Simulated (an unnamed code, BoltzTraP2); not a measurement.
**Band extrema and thermoelectric coefficients of ZnGeP2**

Wanted: the gap, valleys, effective masses and constant-relaxation-time transport of ZnGeP2.

Method: DFT LDA, scalar-relativistic, plane waves, PAW, in the unnamed code.

## 1. The structure

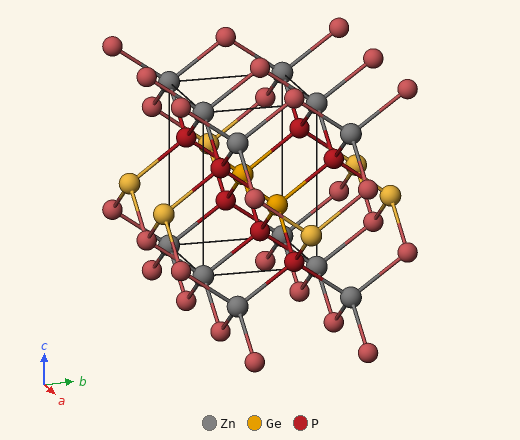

The starting structure, seen slightly off an axis (zinc grey, germanium orange, phosphorus red). 2×1×1 cells are drawn. Some periodic images of atoms are drawn too.

## 2. A first look on a coarse mesh

A coarse mesh with broad smearing shows cheaply whether there is a gap and how far the cell is from rest. The later settings follow from it.

Contents of input.yaml:

```yaml
crystal:
  lattice:
    - [3.846949, 0.0, 0.0]
    - [0.0, 3.846949, 0.0]
    - [0.0, 0.0, 5.515971]
  atoms:
    - { symbol: Zn, position: [0.0, 0.0, 0.0] }
    - { symbol: Ge, position: [0.5, 0.5, 0.5] }
    - { symbol: P, position: [0.0, 0.5, 0.24621] }
    - { symbol: P, position: [0.5, 0.0, 0.75379] }
kpoints:
  mp_grid: { grid: [6, 6, 4] }
hamiltonian:
  xc: lda
scf:
  occupations: { method: gaussian, width: 0.1 }
output:
  forces: true
  stress: true
  eigenvalues: true
```

The run is started by

```sh
> dft run input.yaml --threads 2 --pin off --max-ram 5120MiB --backend cpu --events-out ev --progress --plain --runs-dir out
```

Numbers of over 12 decimals in the logs are rounded to 6 here.

Output:

```text
Engine: dft, aarch64-unknown-linux-gnu
Pseudopotentials: kind: paw
Pseudopotential: Zn, paw, valence charge 12, recommended cutoff 420 eV (normal), Zn.paw
Pseudopotential: Ge, paw, valence charge 14, recommended cutoff 420 eV (normal), Ge.paw
Pseudopotential: P, paw, valence charge 5, recommended cutoff 420 eV (normal), P.paw
Functional definition: SPW92
  exchange = slater_x
  correlation = pw_c
Crystal: 4 atoms, lattice volume = 81.631 Å³
Basis set: ecut = 420 eV, 1595 PW (Γ)
Bands: 22, of which v1, the nominal top of the filled ones, is band 18 counted from 1 (17 counted from 0)
Symmetry: 8 space group operations
Space group: P-4m2 (ITA 115), of the structure as read, at distance tolerance 4.3e-5 Å
k-points: 30 of 144 (time reversal used)
Non-local potential: Zn, projectors of the file, l = 0: 2, l = 1: 2, l = 2: 3, l = 3: 1
Non-local potential: Ge, projectors of the file, l = 0: 2, l = 1: 2, l = 2: 3, l = 3: 1
Non-local potential: P, projectors of the file, l = 0: 2, l = 1: 2, l = 2: 2
PAW form: soft (Blöchl's): semilocal exchange-correlation on the pseudo side does not see the compensation charge
PAW frozen core: Zn, regenerated for the run's functional, and the local potential with it (the file was generated under x = pbe(κ = 0.804, μ = 0.219515), c = pbe(β = 0.066725))
PAW frozen core: Ge, regenerated for the run's functional, and the local potential with it (the file was generated under x = pbe(κ = 0.804, μ = 0.219515), c = pbe(β = 0.066725))
PAW frozen core: P, regenerated for the run's functional, and the local potential with it (the file was generated under x = pbe(κ = 0.804, μ = 0.219515), c = pbe(β = 0.066725))
PAW one-centre angular grid: Zn, 590 points (default); XC on 64 Gauss nodes
PAW one-centre angular grid: Ge, 590 points (default); XC on 64 Gauss nodes
PAW one-centre angular grid: P, 110 points (default); XC on 64 Gauss nodes
Initial density: superposition of atomic densities (neutral atoms: chi_scale 0, normalization atom), corrected by the library's trained network
Initial wavefunctions: pseudopotential atomic-orbital guess
Functional: x = slater, c = lda
SCF iter   1: F=—  HF=-8914.581022 eV  |F-HF|=—  |Δ(HF+E_count)|=         —  Δρ=5.52e-3  dr2=1.97e-2  ethr=1.77e-3  ⟨swp⟩=6.3  Hψ=3456  notcnv=0
preconditioner: auto → Kerker (q_TF=auto, 2.380 Å⁻¹)  [metal: Δε(μ)=0.049 eV  Ē_g=9.085 eV  σ=0.100 eV  W_gap=0.26  n_scr=20 (ndim 8)  ℏωp=21.0 eV  f_vac=0.008  D(μ)=0.48/eV (n_scr^D=0)]
SCF iter   2: F=—  HF=-8914.574866 eV  |F-HF|=—  |Δ(HF+E_count)|=   6.16e-3  Δρ=2.93e-3  dr2=7.39e-3  ethr=5.47e-5  ⟨swp⟩=2.3  Hψ=1128  notcnv=0
SCF iter   3: F=—  HF=-8914.573735 eV  |F-HF|=—  |Δ(HF+E_count)|=   1.13e-3  Δρ=2.01e-3  dr2=1.71e-3  ethr=2.05e-5  ⟨swp⟩=2.0  Hψ=998  notcnv=0
SCF iter   4: F=—  HF=-8914.572732 eV  |F-HF|=—  |Δ(HF+E_count)|=   1.00e-3  Δρ=3.57e-4  dr2=1.94e-4  ethr=4.75e-6  ⟨swp⟩=2.0  Hψ=970  notcnv=0
SCF iter   5: F=—  HF=-8914.572705 eV  |F-HF|=—  |Δ(HF+E_count)|=   2.66e-5  Δρ=1.30e-4  dr2=3.28e-5  ethr=5.40e-7  ⟨swp⟩=3.0  Hψ=1024  notcnv=0
SCF iter   6: F=—  HF=-8914.572701 eV  |F-HF|=—  |Δ(HF+E_count)|=   4.07e-6  Δρ=6.55e-5  dr2=6.22e-6  ethr=9.12e-8  ⟨swp⟩=2.0  Hψ=1145  notcnv=0
SCF iter   7: F=—  HF=-8914.572701 eV  |F-HF|=—  |Δ(HF+E_count)|=   7.97e-7  Δρ=2.30e-5  dr2=4.54e-7  ethr=1.73e-8  ⟨swp⟩=2.0  Hψ=1200  notcnv=0
SCF iter   8: F=-8914.572700 eV  HF=-8914.572700 eV  |F-HF|=2.65e-8  |Δ(HF+E_count)|=   1.07e-7  Δρ=8.36e-6  dr2=8.59e-8  ethr=2.78e-10  ⟨swp⟩=7.3  Hψ=3209  notcnv=0
SCF 1 converged in 8 iterations: F = -8914.572700 eV  dr2 = 8.59e-8
  greatest PAW one-centre occupation: 0.998 electrons in one spin orbital (limit 2), on the Ge atom at site 1 (counted from 0), in its partial waves of l = 2
SCF converged after 8 iterations
Free energy (F): -8914.572700 eV
Harris-Foulkes:  -8914.572700 eV  (|F-HF|=2.65e-8)
Internal energy: -8914.570321 eV  (E = F + TS)
E sigma→0 (E₀):  -8914.571511 eV
Entropy (-TS):   -0.002379 eV (-0.595 meV/atom)
Fermi energy:    7.002468 eV
--- Per-component energies (eV) ---
  E_band       = -158.480439
  E_kinetic    = 382.515806
  E_local      = -4667.872561  (includes V_loc(G=0)·N_el)
  E_nonlocal   = 1105.606125
  E_hartree    = 1994.056301
  E_xc         = -332.904529
  E_vxc        = -240.138654  (∫ρ·V_xc dr)
  E_paw        = -4774.761270  (= ΣΔE_a)
  E_vpaw       = -726.695251  (= ΣTr[D̂ρ^β])
  E_aug_tail   = -0.000040  (compensation charges beyond the density's cutoff)
  E_ewald      = -2624.910325
  E_core_change = 3.700171  (= ΣΔE_core)
  E_smearing   = -0.002379  (= −TS)
  E_closure    = 0.000000  (closes the sum)
  Σ components = -8914.572700   (vs F -8914.572700, Δ=0.00e0)
--- Forces (eV/Å), atoms counted from 1 ---
  atom   1  Zn    -0.00000000     0.00000000     0.00000000
  atom   2  Ge    -0.00000000     0.00000000     0.00000000
  atom   3  P      0.00000000     0.00000000    -0.13276930
  atom   4  P      0.00000000     0.00000000     0.13276930
  max |Σ_I F_I| component: 5.55e-17 eV/Å
--- Stress (GPa, compression-positive) ---
       -4.700820       0.000000      -0.000000
        0.000000      -4.700820       0.000000
       -0.000000       0.000000      -4.905773
  P = ⅓ Tr σ = -4.7691 GPa (-47.691 kbar)
--- Band table (eV; the first three rows and the last of 30) ---
  k-point 0: bands = [... 14 lower, 3.7456, 6.7666, 7.0010, 7.0010, 7.1002, 7.8508, 9.5654, 10.2254]
  k-point 1: bands = [... 14 lower, 3.9537, 5.0623, 6.3742, 6.3742, 7.7738, 8.1971, 10.4202, 10.5597]
  k-point 2: bands = [... 14 lower, 4.2526, 4.2526, 5.7725, 5.7725, 8.0054, 8.2880, 10.6319, 11.2215]
  k-point 29: bands = [... 14 lower, 2.5878, 3.2232, 3.2232, 3.7650, 10.0327, 10.9682, 10.9682, 11.9905]
```

The job ended after 3 s (2 threads of Arm Neoverse V1, shared host; peak memory 0.33 GiB; 5.7 s of CPU time).

Numbers from this step:

* free energy: -8914.5727 eV
* energy at zero smearing: -8914.5715 eV
* smearing term TS: 0.002379 eV
* pressure: -4.769 GPa
* energy per atom: -2228.6429 eV
* volume per atom: 20.41 Å³
* gap on the ground-state mesh: 0 eV

Force by atom:

| atom | x (eV/Å) | y (eV/Å) | z (eV/Å) | size |
| --- | --- | --- | --- | --- |
| Zn1 | 0.000 | 0.000 | 0.000 | 0.000 |
| Ge2 | 0.000 | 0.000 | 0.000 | 0.000 |
| P3 | 0.000 | 0.000 | -0.133 | 0.133 |
| P4 | 0.000 | 0.000 | 0.133 | 0.133 |

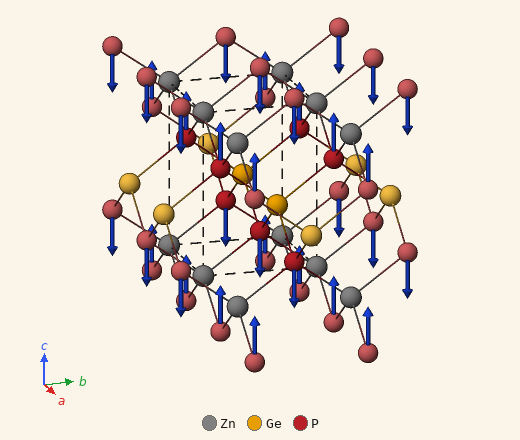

Force as arrows, the longest 0.133 eV/Å. 2×1×1 cells are drawn. Some periodic images of atoms are drawn too.

The cell starts stretched (-4.8 GPa), and the mesh shows no gap.

## 3. Relaxation, k-mesh 12×12×8, smearing width 0.1 eV

Band edges move by tens of meV for each per cent of volume, so cell and ions are relaxed before anything is read from the bands.

input.yaml, the sections that differ from step 2:

```yaml
kpoints:
  mp_grid: { grid: [12, 12, 8] }
output:
  forces: true
  stress: true
  eigenvalues: true
  write_density: true
  write_potential: true
  elf: true
  volumetric_format: npy
relax:
  adjacent_minimum: "off"
  f_tol: 0.005
  max_steps: 80
  cell: { stress_tol: 0.05 }
# crystal, hamiltonian, scf: as in step 2
```

Output:

```text
[...]
Crystal: 4 atoms, lattice volume = 81.631 Å³
Basis set: ecut = 420 eV, 1595 PW (Γ)
Bands: 22, of which v1, the nominal top of the filled ones, is band 18 counted from 1 (17 counted from 0)
Symmetry: 8 space group operations
[...]
k-points: 140 of 1152 (time reversal used)
[...]
SCF iter   1: F=—  HF=-8914.593585 eV  |F-HF|=—  |Δ(HF+E_count)|=         —  Δρ=5.42e-3  dr2=1.95e-2  ethr=1.77e-3  ⟨swp⟩=6.2  Hψ=16075  notcnv=0
[...]
SCF iter   8: F=-8914.585138 eV  HF=-8914.585138 eV  |F-HF|=2.84e-8  |Δ(HF+E_count)|=   4.51e-8  Δρ=8.36e-6  dr2=7.96e-8  ethr=2.78e-10  ⟨swp⟩=11.6  Hψ=24130  notcnv=0
SCF 1 converged in 8 iterations: F = -8914.585138 eV  dr2 = 7.96e-8
[...]
relax step   1: F+E_penalty+E_count = -8914.58513820 eV  Δ(F+E_penalty+E_count) = +0.000e0 eV  max|allowed force component| = 1.368e-1 eV/Å  Δτ_max = 0.0000 Å  P = -4.830 GPa  Ω = 81.631 Å³  (8 SCF iters, dr2 threshold 1.00e-7 eV, accepted)
Crystal: 4 atoms, lattice volume = 78.224 Å³
Basis set: ecut = 420 eV, 1507 PW (Γ)
[...]
iter 1 solved again at ethr=2.34e-5 eV; its pass at ethr=3.10e-3 eV (dr2=8.43e-3 eV) is discarded
[...]
SCF iter   7: F=-8914.658643 eV  HF=-8914.658643 eV  |F-HF|=2.10e-8  |Δ(HF+E_count)|=   2.41e-7  Δρ=2.48e-5  dr2=2.58e-7  ethr=1.11e-9  ⟨swp⟩=11.6  Hψ=25115  notcnv=0
SCF 2 converged in 7 iterations: F = -8914.658643 eV  dr2 = 2.58e-7
  Residual-converged pass: ⟨swp⟩=1.0  Hψ=3644  notcnv=0  max |occ|·‖R‖ = 7.1e-9 eV (tolerance 1.0e-8 eV)  dr2=2.58e-7  dr2_onsite=1.53e-7  max |Δocc| = 3.9e-11
relax step   2: F+E_penalty+E_count = -8914.65864304 eV  Δ(F+E_penalty+E_count) = -7.350e-2 eV  max|allowed force component| = 8.126e-2 eV/Å  Δτ_max = 0.0066 Å  P = -1.722 GPa  Ω = 78.224 Å³  energy of the carried Pulay correction = +1.078e-3 eV  (7 SCF iters, dr2 threshold 4.00e-7 eV, accepted)
Crystal: 4 atoms, lattice volume = 76.447 Å³
Basis set: ecut = 420 eV, 1475 PW (Γ)
[...]
SCF iter   6: F=-8914.668437 eV  HF=-8914.668438 eV  |F-HF|=2.58e-7  |Δ(HF+E_count)|=   9.82e-8  Δρ=1.52e-5  dr2=1.19e-7  ethr=1.11e-9  ⟨swp⟩=12.1  Hψ=26503  notcnv=0
SCF 3 converged in 6 iterations: F = -8914.668437 eV  dr2 = 1.19e-7
[...]
relax step   3: F+E_penalty+E_count = -8914.66843746 eV  Δ(F+E_penalty+E_count) = -9.794e-3 eV  max|allowed force component| = 7.111e-3 eV/Å  Δτ_max = 0.0080 Å  P = +0.227 GPa  Ω = 76.447 Å³  energy of the carried Pulay correction = +1.659e-3 eV  (6 SCF iters, dr2 threshold 4.00e-7 eV, accepted)
[...]
relax step   4: F+E_penalty+E_count = -8914.66851654 eV  Δ(F+E_penalty+E_count) = -7.908e-5 eV  max|allowed force component| = 2.635e-3 eV/Å  Δτ_max = 0.0006 Å  P = -0.006 GPa  Ω = 76.647 Å³  energy of the carried Pulay correction = +1.593e-3 eV  (5 SCF iters, dr2 threshold 1.49e-7 eV, accepted)
[...]
SCF iter   7: F=-8914.667071 eV  HF=-8914.667071 eV  |F-HF|=5.46e-12  |Δ(HF+E_count)|=  9.09e-12  Δρ=8.92e-8  dr2=3.43e-12  ethr=1.00e-12  ⟨swp⟩=8.1  Hψ=18001  notcnv=0
SCF 5 converged in 7 iterations: F = -8914.667071 eV  dr2 = 3.43e-12
relax step   5: F+E_penalty+E_count = -8914.66707069 eV  Δ(F+E_penalty+E_count) = +1.446e-3 eV  max|allowed force component| = 2.502e-3 eV/Å  Δτ_max = 0.0000 Å  P = -0.014 GPa  Ω = 76.647 Å³  stress off target by 1.53e-2 GPa  SCF on the basis re-selected at this cell (its energy is not comparable with the rows above)  (7 SCF iters)
basis re-selected at this cell: Δ(F+E_penalty+E_count) = +1.446e-3 eV, ΔP = -0.008 GPa vs the last step (what re-selecting the basis moved, of the pressure what is left beyond the Pulay correction that the steps carried, after the strain that the cell walked since its last selection, with what the two solves' SCF thresholds leave and, on support functions, any second-order correction that the steps lacked; it is no m [...]
SCF converged after 7 iterations
Free energy (F): -8914.667071 eV
[...]
Internal energy: -8914.666851 eV  (E = F + TS)
E sigma→0 (E₀):  -8914.666961 eV
Entropy (-TS):   -0.000219 eV (-0.055 meV/atom)
Fermi energy:    7.911454 eV
[...]
--- Forces (eV/Å), atoms counted from 1 ---
  atom   1  Zn     0.00000000     0.00000000     0.00000000
  atom   2  Ge     0.00000000     0.00000000    -0.00000000
  atom   3  P     -0.00000000     0.00000000    -0.00250233
  atom   4  P     -0.00000000     0.00000000     0.00250233
  max |Σ_I F_I| component: 2.01e-16 eV/Å
--- Stress (GPa, compression-positive) ---
       -0.015323       0.000000       0.000000
        0.000000      -0.015323       0.000000
        0.000000       0.000000      -0.011865
  P = ⅓ Tr σ = -0.0142 GPa (-0.142 kbar)
--- Band table (eV; the first three rows and the last of 140) ---
  k-point 0: bands = [... 14 lower, 4.3611, 7.6264, 7.8337, 7.8337, 8.1378, 8.6001, 10.5638, 11.0174]
  k-point 1: bands = [... 14 lower, 4.4229, 6.9548, 7.6075, 7.6075, 8.4471, 8.7379, 10.8784, 11.3197]
  k-point 2: bands = [... 14 lower, 4.5942, 5.9560, 7.1218, 7.1218, 8.5643, 9.0627, 11.2195, 11.5900]
  k-point 139: bands = [... 14 lower, 3.1508, 3.7390, 3.7390, 4.3167, 11.0534, 11.8287, 11.8287, 12.7763]
--- Relaxed structure (4 steps of the walk, 4 accepted, 1 SCFs on fresh bases) ---
  F+E_penalty+E_count = -8914.66707069 eV   max|allowed force component| = 2.502e-3 eV/Å   (the final SCF, on the basis selected at the relaxed cell)
  cell:  # Å, volume = 76.6475 Å³
    - [3.769340, 0.0, 0]
    - [0.0, 3.769340, 0.0]
    - [0, 0.0, 5.394700]
  atoms:
    - { symbol: Zn, position: [0, 0.0, 0] }
    - { symbol: Ge, position: [0.500000, 0.500000, 0.5] }
    - { symbol: P, position: [0, 0.500000, 0.243677] }
    - { symbol: P, position: [0.500000, 0.0, 0.756323] }
```

Wall time 85 s (2 threads); peak memory 0.51 GiB; 2.8 min of CPU time.

The steps of the relaxation:

| step | energy less that of the first step (eV) | largest force component (eV/Å) | pressure (GPa) | volume (Å³) |
| --- | --- | --- | --- | --- |
| 1 | 0.0000 | 0.1368 | -4.83 | 81.63 |
| 2 | -0.0735 | 0.0813 | -1.72 | 78.22 |
| 3 | -0.0833 | 0.0071 | 0.23 | 76.45 |
| 4 | -0.0834 | 0.0026 | -0.01 | 76.65 |
| 5* | -0.0819 | 0.0025 | -0.01 | 76.65 |

Relaxation steps marked * repeat the geometry before them on a plane-wave basis chosen anew for their cell, so energy and pressure can jump there.

Forces are held to the 8 operations that the run works with; a distortion that breaks them can't arise in this run.

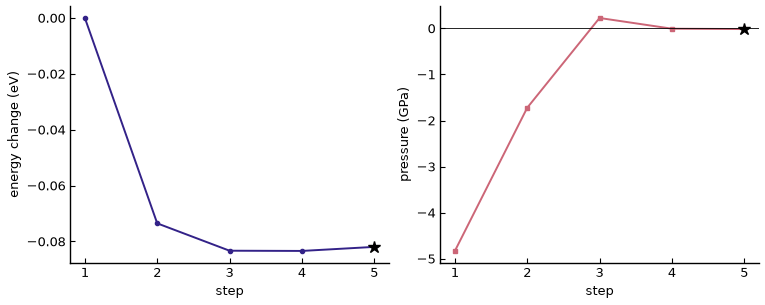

Energy and pressure along the relaxation. Stars mark steps on a basis chosen anew.

| conventional cell, symmetrised | before | after | change |
| --- | --- | --- | --- |
| a (Å) | 3.847 | 3.769 | -2.0 % |
| b (Å) | 3.847 | 3.769 | -2.0 % |
| c (Å) | 5.516 | 5.395 | -2.2 % |
| volume (Å³/atom) | 20.41 | 19.16 | -6.1 % |

The atoms that moved most (Å, as changes of fractional coordinates times the final cell):

| atom | dx | dy | dz | length |
| --- | --- | --- | --- | --- |
| P3 | 0.000 | 0.000 | -0.014 | 0.014 |
| P4 | 0.000 | 0.000 | 0.014 | 0.014 |

The relaxed structure:

```xyz
4
Lattice="3.7693 0.0000 0.0000 0.0000 3.7693 0.0000 0.0000 0.0000 5.3947" Properties=species:S:1:pos:R:3 pbc="T T T"
Zn    0.0000    0.0000    0.0000
Ge    1.8847    1.8847    2.6974
P     0.0000    1.8847    1.3146
P     1.8847    0.0000    4.0801
```

Numbers from this step:

| Property | Result |
| --- | --- |
| free energy | -8914.6671 eV |
| energy at zero smearing | -8914.6670 eV |
| pressure | -0.01417 GPa |
| energy per atom | -2228.6667 eV |
| volume per atom | 19.16 Å³ |
| VBM k | 0, 0, 0 |
| CBM k | 0, -0.5, -0.5 |
| gap on the ground-state mesh | 0.1144 eV |
| direct gap on the ground-state mesh | 0.3041 eV |

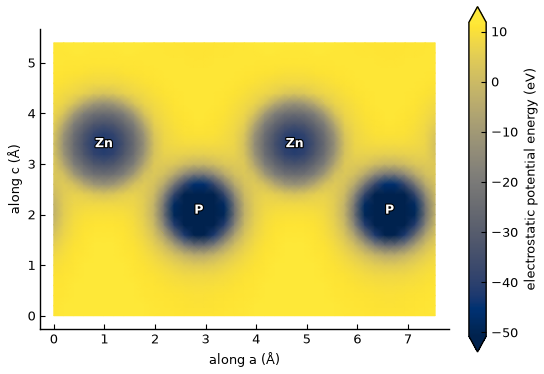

Electrostatic potential energy in the ac plane at fractional y = 0.000, with atoms of Zn and P within 0.2 Å of it. With pseudopotentials it is smooth inside the atoms' cores, unlike the true potential. The map starts off the cell's origin, so that atoms lie inside it.

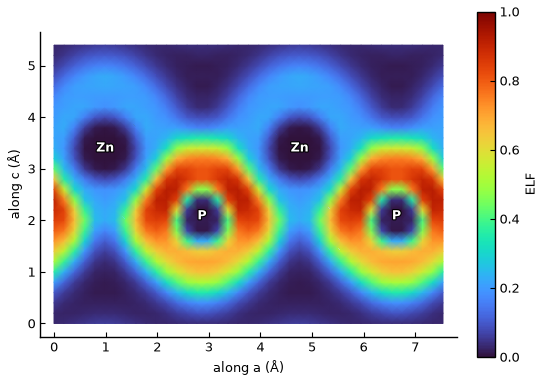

ELF in the ac plane at fractional y = 0.000, with atoms of Zn and P within 0.2 Å of it. It is the smooth field of the valence electrons, not physical close to the nuclei. The map starts off the cell's origin, so that atoms lie inside it.

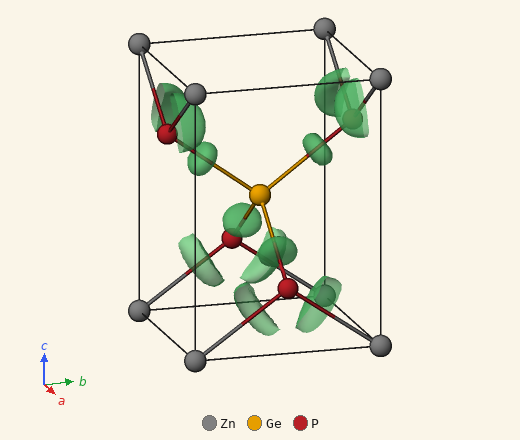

Surface of ELF = 0.84.

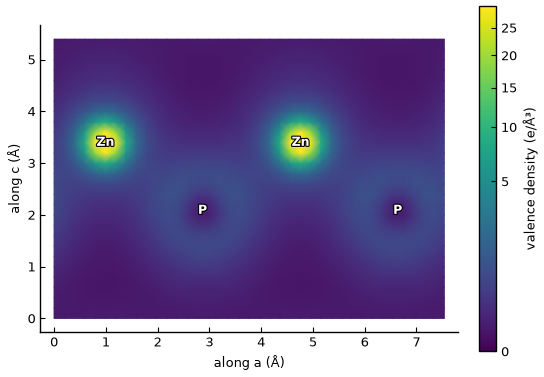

Valence density in the ac plane at fractional y = 0.000, with atoms of Zn and P within 0.2 Å of it. It is the smooth field of the valence electrons, not physical close to the nuclei. The map starts off the cell's origin, so that atoms lie inside it. The colour scale is stretched toward low values.

## 4. Relaxation, k-mesh 10×10×8, smearing width 0.01 eV

This relaxation starts from the cell in which the run before ended, with a plane-wave basis chosen for that cell.

input.yaml, the sections that differ from step 3:

```yaml
crystal:
  lattice:
    - [3.7693396932, 0.0, 0.0]
    - [0.0, 3.7693396932, 0.0]
    - [0.0, 0.0, 5.3947004286]
  atoms:
    - { symbol: Zn, position: [0.0, 0.0, 0.0] }
    - { symbol: Ge, position: [0.5, 0.5, 0.5] }
    - { symbol: P, position: [0.0, 0.5, 0.2436769429] }
    - { symbol: P, position: [0.5, 0.0, 0.7563230571] }
kpoints:
  mp_grid: { grid: [10, 10, 8] }
scf:
  occupations: { method: gaussian, width: 0.01 }
# hamiltonian, output, relax: as in step 3
```

Output:

```text
[...]
Crystal: 4 atoms, lattice volume = 76.647 Å³
Basis set: ecut = 420 eV, 1475 PW (Γ)
Bands: 22, of which v1, the nominal top of the filled ones, is band 18 counted from 1 (17 counted from 0)
Symmetry: 8 space group operations
[...]
k-points: 105 of 800 (time reversal used)
[...]
--- Relaxed structure (1 steps of the walk, 1 accepted, 1 SCFs on fresh bases) ---
[...]
cell:  # Å, volume = 76.6475 Å³
    - [3.7693396932, 0.0, 0.0]
    - [0.0, 3.7693396932, 0.0]
    - [0.0, 0.0, 5.3947004286]
  atoms:
    - { symbol: Zn, position: [0.0, 0.0, 0.0] }
    - { symbol: Ge, position: [0.5, 0.5, 0.5] }
    - { symbol: P, position: [0.0, 0.5, 0.243677] }
    - { symbol: P, position: [0.5, 0.0, 0.7563230571] }
[key lines of the parts left out:]
SCF converged after 5 iterations
Free energy (F): -8914.666513 eV
Fermi energy:    7.891060 eV
P = ⅓ Tr σ = -0.0226 GPa (-0.226 kbar)
```

The job ended after 25 s (2 threads; peak memory 0.44 GiB; 50 s of CPU time).

Little changed from the start: no atom moved by 0.005 Å and no cell edge by 0.1 %.

Numbers from this step:

```
free energy                         : -8914.6665 eV
pressure                            : -0.02260 GPa
energy per atom                     : -2228.6666 eV
gap on the ground-state mesh        : 0.1138 eV
direct gap on the ground-state mesh : 0.3035 eV
```

The value for the gap on the ground-state mesh stays at 0.114 eV, as in step 3 (changed since: k-mesh 10×10×8 and smearing width 0.01 eV).

(Part 1 of 3 ends here.)

[Launcher and loader lines and one remark on files are left out of these logs.]

[Logs are printed without paths, hosts, clocks, repeated set-up lines and the standing remarks that a program may print on its own settings, such as how far it seeks lower states.]

[Hosts, paths, dates, database ids (printed as entryN), source tags and the programs' standing remarks are cut or masked in the printed files.]
